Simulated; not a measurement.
# C₃H₈GeO: single points with varied inputs

How do the results and run time of C₃H₈GeO respond when the settings are drawn wide?

Computed with an electronic-structure code, Gaussian basis. Level: the settings change from run to run.

### Step 1. The molecule

The geometry comes from an earlier relaxation with PBE0-D4 in a triple-zeta def2 set; it is a stationary point, not always the lowest conformer.

SMILES `CC(C)[O][GeH]`, 13 atoms, charge 0, spin multiplicity 1.

Atoms are counted from 1 here; the program's logs count them from 0.

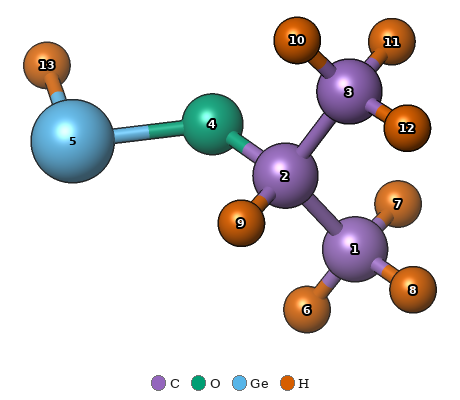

The structure; carbon purple, oxygen teal, germanium blue, hydrogen orange; atoms are numbered from 1 in the order of the file.

### Step 2. r2SCAN/cc-pVTZ

Options: a point charge of -1.00 e beside it, the search for lower states set to full.

The input, in.yaml:

```yaml
crystal:
  periodic: [false, false, false]
  atoms:
    - {symbol: C, position_ang: [-1.324825, -0.664117, -0.212538]}
    - {symbol: C, position_ang: [-0.068504, 0.002819, 0.308623]}
    - {symbol: C, position_ang: [1.116097, -0.941028, 0.334938]}
    - {symbol: O, position_ang: [0.244952, 1.102512, -0.533519]}
    - {symbol: Ge, position_ang: [0.300869, 2.760136, 0.119104]}
    - {symbol: H, position_ang: [-2.162756, 0.036095, -0.209383]}
    - {symbol: H, position_ang: [-1.169510, -1.007361, -1.238183]}
    - {symbol: H, position_ang: [-1.591431, -1.524237, 0.406236]}
    - {symbol: H, position_ang: [-0.257091, 0.364666, 1.332551]}
    - {symbol: H, position_ang: [2.001680, -0.437571, 0.728377]}
    - {symbol: H, position_ang: [1.340958, -1.288802, -0.676190]}
    - {symbol: H, position_ang: [0.905156, -1.809520, 0.963419]}
    - {symbol: H, position_ang: [0.684805, 3.371709, -1.308634]}
basis:
  gaussian: {orbitals: cc-pVTZ, point_charges: [{charge: -1.00, position_ang: [5.493, 0.279, 0.097]}]}
hamiltonian: {xc: {name: r2SCAN}}
scf: {lower_state_search: full}
output: {forces: true}
```

Run with:

```console
dft run in.yaml --threads 4 --pin off --events-out ev --progress --plain --max-ram 11315MiB
```

Log (excerpt; [...] marks lines left out):

```text
Functional definition: r2SCAN
  name "r2SCAN"
  cite "Furness, Kaplan, Ning, Perdew & Sun, J. Phys. Chem. Lett. 11, 8208 (2020) doi:10.1021/acs.jpclett.0c02405"
  cite "Furness, Kaplan, Ning, Perdew & Sun, J. Phys. Chem. Lett. 11, 9248 (2020) doi:10.1021/acs.jpclett.0c03077"
  parent r2scan
[...]
1496 factors; their error is unknown
[...]
mean field -61806.48095554 eV, -2271.3462811786 hartree, gradient 3.4e-5 eV, S^2 0.000000; 0 other end points of the search recorded, 0 dependent functions left out
[...]
reference -61806.48096919 eV, -2271.3462816801 hartree; 33, 33 occupied and 242, 242 virtual orbitals, 1496 factors
Total energy: -61806.48096919 eV, -2271.3462816801 hartree
Atom 0 at    -1.324825    -0.664117    -0.212538 Å, force    -0.169657    -0.007292    -0.082814 eV/Å
Atom 1 at    -0.068504     0.002819     0.308623 Å, force     0.058276    -0.294481     0.329891 eV/Å
Atom 2 at     1.116097    -0.941028     0.334938 Å, force     0.174897     0.030747     0.032457 eV/Å
Atom 3 at     0.244952     1.102512    -0.533519 Å, force    -0.078824     0.347848    -0.207503 eV/Å
Atom 4 at     0.300869     2.760136     0.119104 Å, force     0.106837    -0.087838    -0.087157 eV/Å
Atom 5 at    -2.162756     0.036095    -0.209383 Å, force    -0.035953     0.014461    -0.013206 eV/Å
Atom 6 at    -1.169510    -1.007361    -1.238183 Å, force     0.016824     0.001135     0.006354 eV/Å
Atom 7 at    -1.591431    -1.524237     0.406236 Å, force     0.022577     0.001307    -0.001342 eV/Å
Atom 8 at    -0.257091     0.364666     1.332551 Å, force    -0.026311     0.023646     0.019677 eV/Å
Atom 9 at     2.001680    -0.437571     0.728377 Å, force     0.043257    -0.061149    -0.118194 eV/Å
Atom 10 at     1.340958    -1.288802    -0.676190 Å, force     0.037547     0.035117     0.040075 eV/Å
Atom 11 at     0.905156    -1.809520     0.963419 Å, force    -0.040589    -0.002165     0.007233 eV/Å
Atom 12 at     0.684805     3.371709    -1.308634 Å, force    -0.026029     0.001731     0.036675 eV/Å
Dipole moment:     0.226568    -0.193169     0.197516 e Å
```

Run time: 8.5 s. Hardware: 4 threads of AMD EPYC 7R43, shared host; peak memory 0.53 GiB.

Largest force 0.446 eV/Å, dipole 1.72 D.

### Step 3. B2GP-PLYP/aug-pcseg-2

Set apart from the defaults: unrestricted orbitals, the search for lower states set to off.

Changes to in.yaml since step 2:

```diff
@@ -17,5 +17,6 @@
 basis:
-  gaussian: {orbitals: cc-pVTZ, point_charges: [{charge: -1.00, position_ang: [5.493, 0.279, 0.097]}]}
-hamiltonian: {xc: {name: r2SCAN}}
-scf: {lower_state_search: full}
+  gaussian: {orbitals: aug-pcseg-2}
+magnetization: {spin_polarized: true, initial_magnetization: 0}
+hamiltonian: {xc: {name: B2GP-PLYP}}
+scf: {lower_state_search: off}
 output: {forces: true}
```

The command is unchanged.

Log (excerpt; [...] marks lines left out):

```text
Functional definition: B2GP-PLYP
  name "B2GP-PLYP"
  cite "Karton, Tarnopolsky, Lamère, Schatz & Martin, J. Phys. Chem. A 112, 12868 (2008) doi:10.1021/jp801805p"
  cite "Becke, Phys. Rev. A 38, 3098 (1988) doi:10.1103/PhysRevA.38.3098"
  cite "Lee, Yang & Parr, Phys. Rev. B 37, 785 (1988) doi:10.1103/PhysRevB.37.785"
[...]
2572 factors; integrals over basis functions are off by at most 9.5e-4 eV
[...]
mean field -61778.97142427 eV, -2270.3353245510 hartree, gradient 4.3e-6 eV, S^2 0.000000; 0 other end points of the search recorded, 0 dependent functions left out
13 core orbitals not correlated: weight in the atoms' cores, before any rotation towards them, 1.000 or more for the frozen orbitals, at most 0.000 for the correlated occupied ones
reference -61778.97158544 eV, -2270.3353304739 hartree; 20, 20 occupied and 394, 394 virtual orbitals, 2572 factors
[...]
Atom 4 at     0.300869     2.760136     0.119104 Å, force     0.060751     0.111016    -0.223099 eV/Å
Atom 5 at    -2.162756     0.036095    -0.209383 Å, force     0.136292    -0.111080    -0.002057 eV/Å
Atom 6 at    -1.169510    -1.007361    -1.238183 Å, force    -0.019606     0.056670     0.164124 eV/Å
Atom 7 at    -1.591431    -1.524237     0.406236 Å, force     0.042623     0.132549    -0.091804 eV/Å
Atom 8 at    -0.257091     0.364666     1.332551 Å, force     0.037586    -0.057418    -0.196324 eV/Å
Atom 9 at     2.001680    -0.437571     0.728377 Å, force    -0.142797    -0.079129    -0.065891 eV/Å
Atom 10 at     1.340958    -1.288802    -0.676190 Å, force    -0.040471     0.057968     0.159874 eV/Å
Atom 11 at     0.905156    -1.809520     0.963419 Å, force     0.029735     0.134374    -0.093818 eV/Å
Atom 12 at     0.684805     3.371709    -1.308634 Å, force    -0.047270    -0.055740     0.187455 eV/Å
Dipole moment:    -0.060721    -0.124448     0.212630 e Å
Checks for a lower state left out: starts, cluster_reference, orbital_swaps, neighbouring_geometries, increment
```

Run time: 3.7 min. Hardware: 4 threads of AMD EPYC 7R43, shared host; peak memory 3.6 GiB.

Largest force 0.390 eV/Å, dipole 1.22 D, ⟨S²⟩ 0.000.

### Step 4. wB97X/def2-TZVPP

Set apart from the defaults: charge +1, multiplicity 2.

Changes to in.yaml since step 3:

```diff
@@ -17,6 +17,6 @@
 basis:
-  gaussian: {orbitals: aug-pcseg-2}
-magnetization: {spin_polarized: true, initial_magnetization: 0}
-hamiltonian: {xc: {name: B2GP-PLYP}}
-scf: {lower_state_search: off}
+  gaussian: {orbitals: def2-TZVPP}
+total_charge: 1
+magnetization: {spin_polarized: true, initial_magnetization: 1}
+hamiltonian: {xc: {name: wB97X}}
 output: {forces: true}
```

Same command.

Log (excerpt; [...] marks lines left out):

```text
Functional definition: wB97X
  name "wB97X"
  cite "Chai & Head-Gordon, J. Chem. Phys. 128, 084106 (2008) doi:10.1063/1.2834918"
  cite "Becke, J. Chem. Phys. 107, 8554 (1997) doi:10.1063/1.475007"
[...]
  # The coefficients of nought are those of the uniform gas.
[...]
      + exact_x_lr(omega)
[...]
      + integral(e_c_pw_opposite_spin*poly(b97_u_opposite, 1, cos1, cos2, cos3, cos4))
1552 factors; their error is unknown
374 factors; integrals over basis functions are off by at most 1.0e-5 eV
[...]
mean field -61799.67737459 eV, -2271.0962541905 hartree, gradient 1.3e-5 eV, S^2 0.760393; 2 other end points of the search recorded, 0 dependent functions left out
[...]
reference -61799.67734053 eV, -2271.0962529386 hartree; 33, 32 occupied and 251, 252 virtual orbitals, 1552 factors
Total energy: -61799.67734053 eV, -2271.0962529386 hartree
[...]
Atom 3 at     0.244952     1.102512    -0.533519 Å, force     0.080284     2.961833     1.244145 eV/Å
Atom 4 at     0.300869     2.760136     0.119104 Å, force     0.223802    -1.747605    -1.980703 eV/Å
Atom 5 at    -2.162756     0.036095    -0.209383 Å, force    -0.024909    -0.070202     0.002040 eV/Å
Atom 6 at    -1.169510    -1.007361    -1.238183 Å, force    -0.012769    -0.015412     0.078950 eV/Å
Atom 7 at    -1.591431    -1.524237     0.406236 Å, force     0.083380     0.127183    -0.043521 eV/Å
Atom 8 at    -0.257091     0.364666     1.332551 Å, force     0.051455    -0.013750    -0.248423 eV/Å
Atom 9 at     2.001680    -0.437571     0.728377 Å, force     0.007437    -0.073062     0.008689 eV/Å
Atom 10 at     1.340958    -1.288802    -0.676190 Å, force    -0.025157    -0.015046     0.076475 eV/Å
Atom 11 at     0.905156    -1.809520     0.963419 Å, force    -0.027320     0.140088    -0.067753 eV/Å
Atom 12 at     0.684805     3.371709    -1.308634 Å, force    -0.015195     0.483909     0.331896 eV/Å
Dipole moment:     0.040360     0.765055     0.228677 e Å
```

Wall time 35 s (4 threads of AMD EPYC 7R43, shared host); peak memory 1.4 GiB.

Largest force 3.214 eV/Å, ⟨S²⟩ 0.760.

### Step 5. B97/def2-SVPD

Options: charge +1, multiplicity 2, atoms shaken by 0.03 Å.

The input, in.yaml:

```yaml
crystal:
  periodic: [false, false, false]
  atoms:
    - {symbol: C, position_ang: [-1.328425, -0.637379, -0.197043]}
    - {symbol: C, position_ang: [-0.026424, -0.009962, 0.349802]}
    - {symbol: C, position_ang: [1.181944, -0.950588, 0.356318]}
    - {symbol: O, position_ang: [0.210955, 1.068963, -0.512214]}
    - {symbol: Ge, position_ang: [0.282204, 2.739747, 0.068769]}
    - {symbol: H, position_ang: [-2.122631, 0.009936, -0.181933]}
    - {symbol: H, position_ang: [-1.151162, -1.035528, -1.240609]}
    - {symbol: H, position_ang: [-1.666585, -1.525780, 0.432318]}
    - {symbol: H, position_ang: [-0.273867, 0.385739, 1.330219]}
    - {symbol: H, position_ang: [2.016052, -0.413233, 0.713452]}
    - {symbol: H, position_ang: [1.378868, -1.294614, -0.695318]}
    - {symbol: H, position_ang: [0.907299, -1.766907, 0.999910]}
    - {symbol: H, position_ang: [0.667778, 3.402791, -1.295260]}
basis:
  gaussian: {orbitals: def2-SVPD}
total_charge: 1
magnetization: {spin_polarized: true, initial_magnetization: 1}
hamiltonian: {xc: {name: B97}}
output: {forces: true}
```

The command is unchanged.

Log (excerpt; [...] marks lines left out):

```text
Functional definition: B97
  name "B97"
  cite "Becke, J. Chem. Phys. 107, 8554 (1997) doi:10.1063/1.475007"
[...]
      + integral(e_c_pw_opposite_spin*poly(b97_u_opposite, cos0, cos1, cos2))
1638 factors; their error is unknown
[...]
mean field -61782.51647399 eV, -2270.4656027253 hartree, gradient 2.7e-5 eV, S^2 0.755264; 2 other end points of the search recorded, 0 dependent functions left out
[...]
reference -61782.51650440 eV, -2270.4656038428 hartree; 33, 32 occupied and 152, 153 virtual orbitals, 1638 factors
Total energy: -61782.51650440 eV, -2270.4656038428 hartree
Atom 0 at    -1.328425    -0.637379    -0.197043 Å, force     2.142457    -3.756091    -0.016277 eV/Å
Atom 1 at    -0.026424    -0.009962     0.349802 Å, force    -1.429707    -2.131442    -0.509221 eV/Å
Atom 2 at     1.181944    -0.950588     0.356318 Å, force    -1.558135     0.229688    -1.598046 eV/Å
Atom 3 at     0.210955     1.068963    -0.512214 Å, force     0.653000     2.720029     0.505867 eV/Å
Atom 4 at     0.282204     2.739747     0.068769 Å, force     0.151419    -0.799604    -1.031829 eV/Å
Atom 5 at    -2.122631     0.009936    -0.181933 Å, force    -2.204867     2.177135    -0.115958 eV/Å
Atom 6 at    -1.151162    -1.035528    -1.240609 Å, force    -0.225711     0.422628     0.823329 eV/Å
Atom 7 at    -1.666585    -1.525780     0.432318 Å, force     0.591509     0.805797    -0.536092 eV/Å
Atom 8 at    -0.273867     0.385739     1.330219 Å, force     0.236422    -0.007519     0.729972 eV/Å
Atom 9 at     2.016052    -0.413233     0.713452 Å, force     1.500903     0.543506     0.678613 eV/Å
Atom 10 at     1.378868    -1.294614    -0.695318 Å, force    -0.106165     0.050092     0.806531 eV/Å
Atom 11 at     0.907299    -1.766907     0.999910 Å, force     0.190785    -0.797577     0.419200 eV/Å
Atom 12 at     0.667778     3.402791    -1.295260 Å, force     0.058090     0.543358    -0.156090 eV/Å
Dipole moment:     0.031906     0.667678     0.217107 e Å
```

Wall time 19 s (4 threads of AMD EPYC 7R43, shared host); peak memory 0.86 GiB.

Largest force 4.324 eV/Å, ⟨S²⟩ 0.755.

### Step 6. wB97X-V/pcseg-2

This run has the search for lower states set to off.

The input, in.yaml:

```yaml
crystal:
  periodic: [false, false, false]
  atoms:
    - {symbol: C, position_ang: [-1.324825, -0.664117, -0.212538]}
    - {symbol: C, position_ang: [-0.068504, 0.002819, 0.308623]}
    - {symbol: C, position_ang: [1.116097, -0.941028, 0.334938]}
    - {symbol: O, position_ang: [0.244952, 1.102512, -0.533519]}
    - {symbol: Ge, position_ang: [0.300869, 2.760136, 0.119104]}
    - {symbol: H, position_ang: [-2.162756, 0.036095, -0.209383]}
    - {symbol: H, position_ang: [-1.169510, -1.007361, -1.238183]}
    - {symbol: H, position_ang: [-1.591431, -1.524237, 0.406236]}
    - {symbol: H, position_ang: [-0.257091, 0.364666, 1.332551]}
    - {symbol: H, position_ang: [2.001680, -0.437571, 0.728377]}
    - {symbol: H, position_ang: [1.340958, -1.288802, -0.676190]}
    - {symbol: H, position_ang: [0.905156, -1.809520, 0.963419]}
    - {symbol: H, position_ang: [0.684805, 3.371709, -1.308634]}
basis:
  gaussian: {orbitals: pcseg-2}
hamiltonian: {xc: {name: wB97X-V}}
scf: {lower_state_search: off}
```

The command is unchanged.

Log (excerpt; [...] marks lines left out):

```text
Functional definition: wB97X-V
  name "wB97X-V"
  cite "Mardirossian & Head-Gordon, Phys. Chem. Chem. Phys. 16, 9904 (2014) doi:10.1039/C3CP54374A"
  cite "Becke, J. Chem. Phys. 107, 8554 (1997) doi:10.1063/1.475007"
  cite "Vydrov & Van Voorhis, J. Chem. Phys. 133, 244103 (2010) doi:10.1063/1.3521275"
[...]
      + integral(e_c_pw_opposite_spin*poly(b97_u_opposite, cos0, cos1)) + vv10(b, c)
[...]
1425 factors; their error is unknown
384 factors; integrals over basis functions are off by at most 1.2e-5 eV
[...]
mean field -61803.04988020 eV, -2271.2201914854 hartree, gradient 2.9e-6 eV, S^2 0.000000; 0 other end points of the search recorded, 0 dependent functions left out
reference -61803.04987736 eV, -2271.2201913813 hartree; 33, 33 occupied and 242, 242 virtual orbitals, 1425 factors
Total energy: -61803.04987736 eV, -2271.2201913813 hartree
Checks for a lower state left out: stability, starts, cluster_reference, orbital_swaps, neighbouring_geometries, increment
```

Wall time 8 s (4 threads of AMD EPYC 7R43, shared host); peak memory 0.76 GiB.

(Part 1 of 2 ends here.)
